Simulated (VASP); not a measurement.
## Which magnetic order does Mn3O4 (Hausmannite) take?

Aim: compare collinear orders of Mn3O4 (Hausmannite). The start is a cell from a database of measured crystal structures.

Main program and level: VASP 6.6.1; PBE, DFT+U (Mn d 4 eV), spin-polarised, from parallel moments; plane waves and PAW (Mn_pv, O), in the first sound run; inputs show where later runs differ.

## Step 1: Starting point

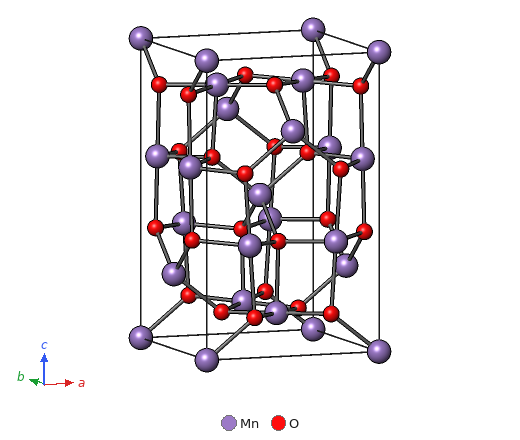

Start, viewed slightly off an axis; manganese light purple, oxygen red. This picture shows the conventional cell, with its axes. Some periodic images of atoms are drawn too.

Coordinates:

```cif
data_structure
_symmetry_space_group_name_H-M 'I4_1/amd:1'
_symmetry_Int_Tables_number 141
_cell_length_a 5.7650
_cell_length_b 5.7650
_cell_length_c 9.4420
_cell_angle_alpha 90.000
_cell_angle_beta 90.000
_cell_angle_gamma 90.000
_cell_volume 313.81
loop_
_atom_site_label
_atom_site_type_symbol
_atom_site_symmetry_multiplicity
_atom_site_Wyckoff_symbol
_atom_site_fract_x
_atom_site_fract_y
_atom_site_fract_z
_atom_site_occupancy
Mn1 Mn 4 a 0.00000 0.00000 0.00000 1
Mn2 Mn 8 d 0.50000 0.75000 0.12500 1
O1 O 16 h 0.00000 0.22220 0.38390 1
```

## Step 2: Magnetic order, start order ferro

Each run starts from other signs of the moments at the same geometry and cutoff; gentle mixing helps it keep them. Any wave vector in a name is a fraction of the reciprocal vectors of the first cell as typed.

The input, INCAR:

```
SYSTEM = Mn3O4
PREC = Normal
ENCUT = 480
EDIFF = 1E-06
NELM = 150
ISMEAR = -1
SIGMA = 0.05
LREAL = .FALSE.
ALGO = Normal
GGA = PE
NBANDS = 85
ISPIN = 2
MAGMOM = 4.5 4.5 4.5 4.5 4.5 4.5 0 0 0 0 0 0 0 0
LDAU = .TRUE.
LDAUTYPE = 2
LDAUL = 2 -1
LDAUU = 4 0
LDAUJ = 0 0
LDAUPRINT = 1
LASPH = .TRUE.
LMAXMIX = 4
LORBIT = 11
LWAVE = .FALSE.
LCHARG = .TRUE.
KPAR = 4
AMIX = 0.2
BMIX = 1E-04
AMIX_MAG = 0.8
BMIX_MAG = 1E-04
```

The input, POSCAR:

```
Mn3O4
1.0
   -2.8825000000      2.8825000000      4.7210000000
    2.8825000000     -2.8825000000      4.7210000000
    2.8825000000      2.8825000000     -4.7210000000
Mn O
6 8
Direct
    0.0000000000      0.0000000000      0.0000000000
    0.7500000000      0.2500000000      0.5000000000
    0.8750000000      0.6250000000      0.2500000000
    0.3750000000      0.6250000000      0.2500000000
    0.3750000000      0.6250000000      0.7500000000
    0.3750000000      0.1250000000      0.7500000000
    0.6061000000      0.3839000000      0.2222000000
    0.1339000000      0.4117000000      0.2778000000
    0.1617000000      0.3839000000      0.7778000000
    0.1339000000      0.8561000000      0.7222000000
    0.1439000000      0.8661000000      0.2778000000
    0.6161000000      0.3939000000      0.7778000000
    0.5883000000      0.8661000000      0.7222000000
    0.6161000000      0.8383000000      0.2222000000
```

The input, KPOINTS:

```
Automatic mesh
0
Gamma
6 6 6
0 0 0
```

Potentials, in the order of the species: Mn_pv and O (PBE family, release 64).

Started as:

```console
mpirun -np 4 vasp_std
```

The program printed:

```text
[banner, memory and clock lines left out]
running    4 mpi-ranks, on    1 nodes
 distrk:  each k-point on    1 cores,    4 groups
 distr:  one band on    1 cores,    1 groups

 POSCAR found type information on POSCAR MnO
 POSCAR found :  2 types and      14 ions
 LDA part: xc-table for (Slater+PW92), standard interpolation
 POSCAR, INCAR and KPOINTS ok, starting setup
 FFT: planning ... GRIDC
 FFT: planning ... GRID_SOFT
 FFT: planning ... GRID
 WAVECAR not read
 entering main loop
       N       E                     dE             d eps       ncg     rms          rms(c)
DAV:   1     0.182145309665E+04    0.18215E+04   -0.64671E+04 10512   0.171E+03
DAV:   2     0.132508410928E+03   -0.16889E+04   -0.15496E+04 10388   0.529E+02
DAV:   3    -0.109991270427E+03   -0.24250E+03   -0.23369E+03 11246   0.203E+02
DAV:   4    -0.122365743388E+03   -0.12374E+02   -0.12244E+02 11444   0.445E+01
DAV:   5    -0.122555865992E+03   -0.19012E+00   -0.18970E+00 11137   0.609E+00    0.511E+01
DAV:   6    -0.107426938249E+03    0.15129E+02   -0.45977E+01 12769   0.401E+01    0.372E+01
DAV:   7    -0.106316989835E+03    0.11099E+01   -0.21203E+01 13032   0.246E+01    0.316E+01
DAV:   8    -0.106368856522E+03   -0.51867E-01   -0.46038E+00 11237   0.176E+01    0.214E+01
DAV:   9    -0.106396997389E+03   -0.28141E-01   -0.19657E+00 11830   0.157E+01    0.165E+01
DAV:  10    -0.106197374941E+03    0.19962E+00   -0.64196E-01 11663   0.739E+00    0.308E+00
DAV:  11    -0.106200273981E+03   -0.28990E-02   -0.20677E-01 12642   0.249E+00    0.705E-01
DAV:  12    -0.106199870621E+03    0.40336E-03   -0.20133E-02 10783   0.840E-01    0.608E-01
DAV:  13    -0.106199102989E+03    0.76763E-03   -0.68765E-03 11003   0.678E-01    0.595E-01
DAV:  14    -0.106198845198E+03    0.25779E-03   -0.45220E-03 12298   0.418E-01    0.172E-01
DAV:  15    -0.106198725794E+03    0.11940E-03   -0.66624E-04 11008   0.144E-01    0.144E-01
DAV:  16    -0.106198674029E+03    0.51765E-04   -0.72449E-04 11843   0.129E-01    0.485E-02
DAV:  17    -0.106198670128E+03    0.39010E-05   -0.42217E-05 10650   0.335E-02    0.223E-02
DAV:  18    -0.106198666924E+03    0.32042E-05   -0.19282E-05 10099   0.151E-02    0.972E-03
DAV:  19    -0.106198666834E+03    0.89993E-07   -0.14742E-06  6136   0.877E-03
   1 F= -.10619867E+03 E0= -.10619866E+03  d E =-.760894E-05  mag=    26.0000
```

The job ended after 93 s (4 MPI ranks of Intel Xeon 6975P-C (Granite Rapids), shared host; peak memory 2.2 GiB).

Lines that name or quote the potential files are left out of all logs, and their timing lines are given in words.

Parts of OUTCAR (step 2):

```text
ion  position               nearest neighbor table
   1  0.000  0.000  0.000-  10 2.04  11 2.04   8 2.04  13 2.04
   2  0.750  0.250  0.500-   7 2.04  12 2.04   9 2.04  14 2.04
   3  0.875  0.625  0.250-   8 1.93  14 1.93  12 1.93  10 1.93   7 2.28  11 2.28   5 2.88   5 2.88
                             6 3.12   4 3.12   4 3.12   6 3.12
   4  0.375  0.625  0.250-   7 1.93  11 1.93   9 1.93  13 1.93   8 2.28  14 2.28   6 2.88   6 2.88
                             3 3.12   5 3.12   5 3.12   3 3.12
   5  0.375  0.625  0.750-  10 1.93  12 1.93   8 1.93  14 1.93  13 2.28   9 2.28   3 2.88   3 2.88
                             6 3.12   4 3.12   6 3.12   4 3.12
   6  0.375  0.125  0.750-   9 1.93  13 1.93  11 1.93   7 1.93  12 2.28  10 2.28   4 2.88   4 2.88
                             5 3.12   5 3.12   3 3.12   3 3.12
   7  0.606  0.384  0.222-   4 1.93   6 1.93   2 2.04   3 2.28
   8  0.134  0.412  0.278-   3 1.93   5 1.93   1 2.04   4 2.28
   9  0.162  0.384  0.778-   6 1.93   4 1.93   2 2.04   5 2.28
  10  0.134  0.856  0.722-   3 1.93   5 1.93   1 2.04   6 2.28
  11  0.144  0.866  0.278-   4 1.93   6 1.93   1 2.04   3 2.28
  12  0.616  0.394  0.778-   3 1.93   5 1.93   2 2.04   6 2.28
  13  0.588  0.866  0.722-   6 1.93   4 1.93   1 2.04   5 2.28
  14  0.616  0.838  0.222-   3 1.93   5 1.93   2 2.04   4 2.28

  LATTYP: Found a body centered tetragonal cell.
 ALAT       =     5.7650000000
 C/A-ratio  =     1.6378143972

 Subroutine GETGRP returns: Found 16 space group operations
 (whereof  8 operations were pure point group operations)

The static configuration has the point symmetry D_2d.
 The point group associated with its full space group is D_4h.

 Found     30 irreducible k-points:

   k-points           NKPTS =     30   k-points in BZ     NKDIM =     30   number of bands    NBANDS=     85

   dimension x,y,z NGX =    36 NGY =   36 NGZ =   36
   dimension x,y,z NGXF=    72 NGYF=   72 NGZF=   72

   ENCUT  =  480.0 eV  35.28 Ry    5.94 a.u.  11.14 11.14 11.14*2*pi/ulx,y,z

   NELECT =     126.0000    total number of electrons

 k-points in reciprocal lattice and weights: Automatic mesh
   0.00000000  0.00000000  0.00000000       0.005
   0.16666667  0.00000000 -0.00000000       0.037
   0.33333333 -0.00000000  0.00000000       0.037
   0.50000000  0.00000000  0.00000000       0.019
   0.16666667  0.16666667 -0.00000000       0.037
   0.33333333  0.16666667  0.00000000       0.074
   0.50000000  0.16666667  0.00000000       0.074
  -0.33333333  0.16666667 -0.00000000       0.074
  -0.16666667  0.16666667  0.00000000       0.019
[...]
-0.33333333 -0.33333333  0.33333333       0.009
   0.50000000  0.50000000  0.50000000       0.005

atom =   1  type =  1  l = 2

 onsite density matrix

spin component  1

  0.9387  0.0000 -0.0000  0.0000  0.0000
  0.0000  0.9403  0.0000  0.0000  0.0000
 -0.0000  0.0000  0.9451 -0.0000 -0.0000
  0.0000  0.0000 -0.0000  0.9403 -0.0000
  0.0000  0.0000 -0.0000 -0.0000  0.9542

spin component  2

  0.0191 -0.0000  0.0000 -0.0000 -0.0000
 -0.0000  0.0655 -0.0000  0.0000 -0.0000
  0.0000 -0.0000  0.0235 -0.0000 -0.0000
 -0.0000  0.0000 -0.0000  0.0655 -0.0000
 -0.0000 -0.0000 -0.0000 -0.0000  0.0559

 occupancies and eigenvectors

  o =  0.0191  v =  0.0000  0.0000  0.0000  0.0000  0.0000  1.0000  0.0000  0.0000  0.0000  0.0000      0.0000  0.0000  0.0000  0.0000  0.0000  0.0000  0.0000  0.0000  0.0000  0.0000
  o =  0.0235  v =  0.0000  0.0000  0.0000  0.0000  0.0000  0.0000  0.0000  1.0000  0.0000  0.0000      0.0000  0.0000  0.0000  0.0000  0.0000  0.0000  0.0000  0.0000  0.0000  0.0000
  o =  0.0559  v =  0.0000  0.0000  0.0000  0.0000  0.0000  0.0000  0.0000 -0.0000 -0.0000  1.0000      0.0000  0.0000  0.0000  0.0000  0.0000  0.0000  0.0000  0.0000  0.0000  0.0000
  o =  0.0655  v =  0.0000  0.0000  0.0000  0.0000  0.0000  0.0000  0.0245  0.0000 -0.9997  0.0000      0.0000  0.0000  0.0000  0.0000  0.0000  0.0000  0.0000  0.0000  0.0000  0.0000
  o =  0.0655  v =  0.0000  0.0000  0.0000  0.0000  0.0000  0.0000 -0.9997  0.0000 -0.0245  0.0000      0.0000  0.0000  0.0000  0.0000  0.0000  0.0000  0.0000  0.0000  0.0000  0.0000
  o =  0.9387  v =  1.0000  0.0000  0.0000  0.0000  0.0000  0.0000  0.0000  0.0000  0.0000  0.0000      0.0000  0.0000  0.0000  0.0000  0.0000  0.0000  0.0000  0.0000  0.0000  0.0000
  o =  0.9403  v =  0.0000 -0.7268  0.0000 -0.6869  0.0000  0.0000  0.0000  0.0000  0.0000  0.0000      0.0000  0.0000  0.0000  0.0000  0.0000  0.0000  0.0000  0.0000  0.0000  0.0000
  o =  0.9403  v =  0.0000 -0.6869  0.0000  0.7268  0.0000  0.0000  0.0000  0.0000  0.0000  0.0000      0.0000  0.0000  0.0000  0.0000  0.0000  0.0000  0.0000  0.0000  0.0000  0.0000
  o =  0.9451  v =  0.0000 -0.0000 -1.0000  0.0000 -0.0000  0.0000  0.0000  0.0000  0.0000  0.0000      0.0000  0.0000  0.0000  0.0000  0.0000  0.0000  0.0000  0.0000  0.0000  0.0000
  o =  0.9542  v =  0.0000 -0.0000  0.0000  0.0000 -1.0000  0.0000  0.0000  0.0000  0.0000  0.0000      0.0000  0.0000  0.0000  0.0000  0.0000  0.0000  0.0000  0.0000  0.0000  0.0000

atom =   2  type =  1  l = 2

 onsite density matrix

spin component  1

  0.9387 -0.0000 -0.0000  0.0000  0.0000
 -0.0000  0.9403 -0.0000  0.0000  0.0000
 -0.0000 -0.0000  0.9451 -0.0000  0.0000
  0.0000  0.0000 -0.0000  0.9403  0.0000
  0.0000  0.0000  0.0000  0.0000  0.9542

spin component  2

  0.0191 -0.0000  0.0000 -0.0000 -0.0000
 -0.0000  0.0655 -0.0000  0.0000 -0.0000
  0.0000 -0.0000  0.0235 -0.0000  0.0000
 -0.0000  0.0000 -0.0000  0.0655 -0.0000
 -0.0000 -0.0000  0.0000 -0.0000  0.0559

 occupancies and eigenvectors

  o =  0.0191  v =  0.0000  0.0000  0.0000  0.0000  0.0000  1.0000  0.0000  0.0000  0.0000  0.0000      0.0000  0.0000  0.0000  0.0000  0.0000  0.0000  0.0000  0.0000  0.0000  0.0000
  o =  0.0235  v =  0.0000  0.0000  0.0000  0.0000  0.0000  0.0000  0.0000 -1.0000  0.0000  0.0000      0.0000  0.0000  0.0000  0.0000  0.0000  0.0000  0.0000  0.0000  0.0000  0.0000
  o =  0.0559  v =  0.0000  0.0000  0.0000  0.0000  0.0000  0.0000 -0.0000 -0.0000 -0.0000 -1.0000      0.0000  0.0000  0.0000  0.0000  0.0000  0.0000  0.0000  0.0000  0.0000  0.0000
  o =  0.0655  v =  0.0000  0.0000  0.0000  0.0000  0.0000  0.0000  0.0014 -0.0000 -1.0000 -0.0000      0.0000  0.0000  0.0000  0.0000  0.0000  0.0000  0.0000  0.0000  0.0000  0.0000
  o =  0.0655  v =  0.0000  0.0000  0.0000  0.0000  0.0000  0.0000  1.0000  0.0000  0.0014 -0.0000      0.0000  0.0000  0.0000  0.0000  0.0000  0.0000  0.0000  0.0000  0.0000  0.0000
  o =  0.9387  v =  1.0000  0.0000  0.0000  0.0000  0.0000  0.0000  0.0000  0.0000  0.0000  0.0000      0.0000  0.0000  0.0000  0.0000  0.0000  0.0000  0.0000  0.0000  0.0000  0.0000
[...]
o =  0.2589  v =  0.0000  0.0000  0.0000  0.0000  0.0000 -0.9991 -0.0429  0.0000  0.0000 -0.0000      0.0000  0.0000  0.0000  0.0000  0.0000  0.0000  0.0000  0.0000  0.0000  0.0000
  o =  0.5047  v = -0.9993 -0.0371 -0.0000  0.0000 -0.0000  0.0000  0.0000  0.0000  0.0000  0.0000      0.0000  0.0000  0.0000  0.0000  0.0000  0.0000  0.0000  0.0000  0.0000  0.0000
  o =  0.9548  v =  0.0371 -0.9993 -0.0000  0.0000 -0.0000  0.0000  0.0000  0.0000  0.0000  0.0000      0.0000  0.0000  0.0000  0.0000  0.0000  0.0000  0.0000  0.0000  0.0000  0.0000
  o =  0.9565  v =  0.0000  0.0000 -0.0784  0.9964  0.0332  0.0000  0.0000  0.0000  0.0000  0.0000      0.0000  0.0000  0.0000  0.0000  0.0000  0.0000  0.0000  0.0000  0.0000  0.0000
  o =  0.9660  v =  0.0000 -0.0000  0.1342 -0.0225  0.9907  0.0000  0.0000  0.0000  0.0000  0.0000      0.0000  0.0000  0.0000  0.0000  0.0000  0.0000  0.0000  0.0000  0.0000  0.0000
  o =  0.9807  v =  0.0000 -0.0000  0.9879  0.0821 -0.1319  0.0000  0.0000  0.0000  0.0000  0.0000      0.0000  0.0000  0.0000  0.0000  0.0000  0.0000  0.0000  0.0000  0.0000  0.0000

 average (electrostatic) potential at core
       1 -68.4411       2 -68.4411       3 -69.9143       4 -69.9143       5 -69.9143
       6 -69.9143       7 -69.7899       8 -69.7899       9 -69.7899      10 -69.7899
      11 -69.7899      12 -69.7899      13 -69.7899      14 -69.7899

 E-fermi :   5.8360

 spin component 1
 k-point     1 :       0.0000    0.0000    0.0000
  band No.  band energies     occupation
    ...
     72       4.6520      1.00000
     73       5.1541      1.00000
     74       5.1541      1.00000
     75       5.1659      1.00000
     76       5.3995      0.99984
     77       7.1359      0.00000
     78       7.1359      0.00000
     79       7.3680      0.00000
     80       7.5028      0.00000
     81       7.9161      0.00000
    ...

 k-point     2 :       0.1667    0.0000   -0.0000
  band No.  band energies     occupation
    ...
     72       4.6109      1.00000
     73       5.0273      1.00000
     74       5.0622      1.00000
     75       5.1500      1.00000
     76       5.3338      0.99996
     77       7.0203      0.00000
     78       7.0748      0.00000
     79       7.2458      0.00000
     80       7.4474      0.00000
     81       8.3130      0.00000
    ...

 k-point     3 :       0.3333   -0.0000    0.0000
  band No.  band energies     occupation
    ...
     72       4.4640      1.00000
     73       4.7313      1.00000
     74       4.8456      1.00000
     75       4.9614      1.00000
     76       5.3100      0.99997
     77       6.7949      0.00000
     78       6.9342      0.00000
     79       6.9697      0.00000
     80       7.4036      0.00000
     81       9.2009      0.00000
    ...

 k-point     4 :       0.5000    0.0000    0.0000
  band No.  band energies     occupation
    ...
     72       4.1491      1.00000
     73       4.6029      1.00000
     74       4.7175      1.00000
     75       4.8075      1.00000
     76       5.3134      0.99997
     77       6.6836      0.00000
     78       6.8472      0.00000
     79       6.8491      0.00000
     80       7.3876      0.00000
     81       9.9890      0.00000
    ...

 k-point     5 :       0.1667    0.1667   -0.0000
  band No.  band energies     occupation
    ...
     72       4.4679      1.00000
     73       4.8186      1.00000
     74       4.8805      1.00000
     75       5.0859      1.00000
     76       5.2728      0.99999
     77       6.8861      0.00000
     78       7.0180      0.00000
     79       7.1827      0.00000
     80       7.2694      0.00000
     81       8.8551      0.00000
    ...

 k-point     6 :       0.3333    0.1667    0.0000
  band No.  band energies     occupation
    ...
     72       4.2718      1.00000
     73       4.6542      1.00000
     74       4.7182      1.00000
     75       4.9064      1.00000
     76       5.2423      0.99999
     77       6.6603      0.00000
     78       6.8403      0.00000
     79       6.8991      0.00000
     80       7.1699      0.00000
     81       9.7600      0.00000
    ...

  Total       11.7768466     11.7768466      6.4741842      0.0000000      0.0000000      0.0000000
  in kB      120.2560619    120.2560619     66.1093691      0.0000000      0.0000000      0.0000000
  external PRESSURE =     102.2071643 kB  Pullay stress =       0.0000000 kB

  energy-cutoff  :      480.00
  volume of cell :      156.90
      direct lattice vectors                 reciprocal lattice vectors
    -2.882500000  2.882500000  4.721000000     0.000000000  0.173460538  0.105909765
     2.882500000 -2.882500000  4.721000000     0.173460538  0.000000000  0.105909765
     2.882500000  2.882500000 -4.721000000     0.173460538  0.173460538  0.000000000

 POSITION                                       TOTAL-FORCE (eV/Angst)
 -----------------------------------------------------------------------------------
      0.00000      0.00000      0.00000        -0.000000      0.000000      0.000000
      0.00000      2.88250      2.36050        -0.000000      0.000000      0.000000
      0.00000      1.44125      5.90125        -0.000000      0.000000      0.000000
      1.44125     -0.00000      3.54075        -0.000000      0.000000      0.000000
      2.88250      1.44125      1.18025        -0.000000      0.000000      0.000000
      1.44125      2.88250     -1.18025        -0.000000      0.000000      0.000000
      0.00000      1.28098      3.62478        -0.000000      0.494199      0.012431
      1.60152     -0.00000      1.26428        -0.494199      0.000000      0.012431
      2.88250      1.60152     -1.09622        -0.000000     -0.494199      0.012431
      4.16348      0.00000      1.26428         0.494199      0.000000      0.012431
      2.88250     -1.28098      3.45672         0.000000     -0.494199     -0.012431
      1.60152      2.88250      1.09622        -0.494199      0.000000     -0.012431
      2.88250      1.28098      3.45672        -0.000000      0.494199     -0.012431
      1.28098      0.00000      5.81722         0.494199      0.000000     -0.012431
 -----------------------------------------------------------------------------------
    total drift:                               -0.000000      0.000000     -0.000000

  FREE ENERGIE OF THE ION-ELECTRON SYSTEM (eV)
  ---------------------------------------------------
  free  energy   TOTEN  =      -106.1986668337 eV

  energy  without entropy=     -106.1986592248  energy(sigma->0) =     -106.19866303

 total charge
# of ion       s       p       d       tot
------------------------------------------
    1        0.233   6.224   4.927  11.385
    2        0.233   6.224   4.927  11.385
    3        0.304   6.345   4.854  11.503
    4        0.304   6.345   4.854  11.503
    5        0.304   6.345   4.854  11.503
    6        0.304   6.345   4.854  11.503
    7        1.564   3.497   0.000   5.061
    8        1.564   3.497   0.000   5.061
    9        1.564   3.497   0.000   5.061
   10        1.564   3.497   0.000   5.061
   11        1.564   3.497   0.000   5.061
   12        1.564   3.497   0.000   5.061
   13        1.564   3.497   0.000   5.061
   14        1.564   3.497   0.000   5.061
--------------------------------------------------
tot         14.196  65.800  29.273 109.269

 magnetization (x)
# of ion       s       p       d       tot
------------------------------------------
    1        0.035   0.056   4.480   4.571
    2        0.035   0.056   4.480   4.571
    3        0.042   0.036   3.839   3.917
    4        0.042   0.036   3.839   3.917
    5        0.042   0.036   3.839   3.917
    6        0.042   0.036   3.839   3.917
    7        0.008   0.015   0.000   0.023
    8        0.008   0.015   0.000   0.023
    9        0.008   0.015   0.000   0.023
   10        0.008   0.015   0.000   0.023
   11        0.008   0.015   0.000   0.023
   12        0.008   0.015   0.000   0.023
   13        0.008   0.015   0.000   0.023
   14        0.008   0.015   0.000   0.023
--------------------------------------------------
tot          0.299   0.379  24.315  24.994

[... 6 further parts left out ...]
```

The magnetic state follows from one typed start and may not be the lowest. The gap is read on the k-mesh alone, so it is an upper bound where the band edges lie off the mesh.

This step gave:

| Item | Value |
| --- | --- |
| electronic cycles | 19 |
| electrons | 126 |
| free energy (TOTEN) | -106.1987 eV |
| Fermi energy | 5.836 eV |
| moment of the cell, from the last line of the log | 26 μB |
| metallic | no |
| gap on the k-mesh | 0.9281 eV |
| least direct gap on the k-mesh | 1.147 eV |

Spin moment in the PAW sphere by atom:

| atom | spin moment in the PAW sphere (μB) |
| --- | --- |
| Mn1 | 4.57 |
| Mn2 | 4.57 |
| Mn3 | 3.92 |
| Mn4 | 3.92 |
| Mn5 | 3.92 |
| Mn6 | 3.92 |
| O7 | 0.02 |
| O8 | 0.02 |
| O9 | 0.02 |
| O10 | 0.02 |
| O11 | 0.02 |
| O12 | 0.02 |
| O13 | 0.02 |
| O14 | 0.02 |

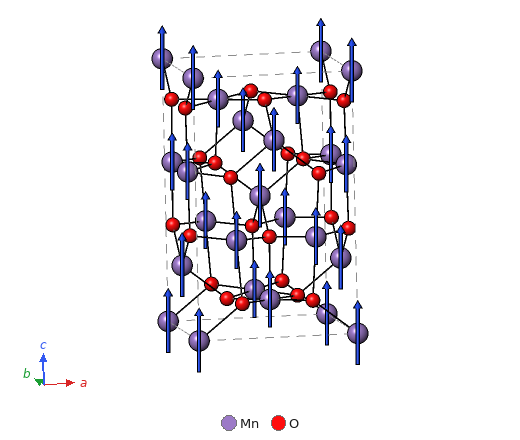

Spin moment in the PAW sphere as arrows, the longest 4.57 μB. Up and down stand for the sign. Arrows give size and sign along the axis of quantisation, drawn up and down the page. Some periodic images of atoms are drawn too.

(Continued in part 2 of 3.)

[Lines on the potential files, build, host, timing and source positions are cut from VASP's logs without a mark.]

[Logs are printed without paths, hosts, clocks, repeated set-up lines and the standing remarks that a program may print on its own settings, such as how far it seeks lower states.]

[Hosts, paths, dates, database ids (printed as entryN), source tags and the programs' standing remarks are cut or masked in the printed files.]

[Runs that stopped without an error message from VASP are left out.]

[In band tables of VASP the shares of atoms and orbitals are scaled to a sum of 1 inside the atoms' spheres.]
